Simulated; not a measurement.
# Monte Carlo simulation of the spins in NiCl₂

NiCl₂, trigonal, space group R3̄m (No. 166); a = 3.543 Å and c = 17.335 Å. Classical Heisenberg spins (432 of them), simulated by Monte Carlo with exchange couplings computed with PBEsol with a Hubbard term (U − J = 6.0 eV on Ni, a chosen value on which the result depends).

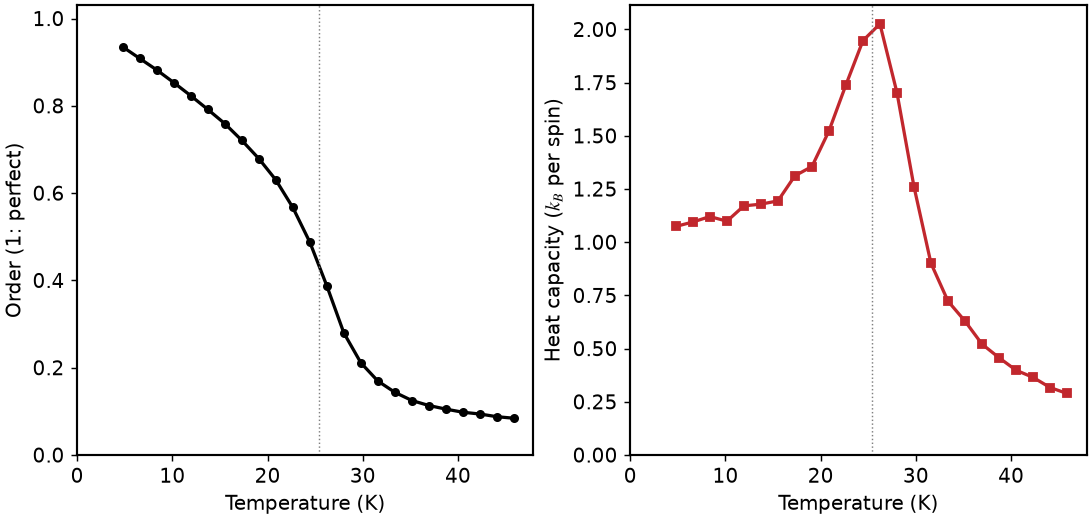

The heat capacity peaks near 25 K, where the antiferromagnetic order breaks down; the grid of temperatures makes this uncertain by some 2 K. Mean-field theory with the same couplings puts the transition at 41 K, about 60 % higher, because it leaves out the fluctuations of neighbouring spins. Couplings and temperature belong to the order that was computed; the real material may order differently. Above the peak a little order remains because the simulated piece of crystal is finite, and the scatter of the points is statistical. Towards low temperature the heat capacity tends to one k_B per spin, not to zero: the spins are classical vectors.

Measured cost: 26 min on 4 threads of Arm Neoverse V1, shared host (SCF, exchange couplings and bands, from a saved state, PBEsol+U, spin-polarised, NiCl2, 6 atoms, k-mesh 5×10×10, cutoff 420 eV). The earlier runs whose files it reads are not counted.
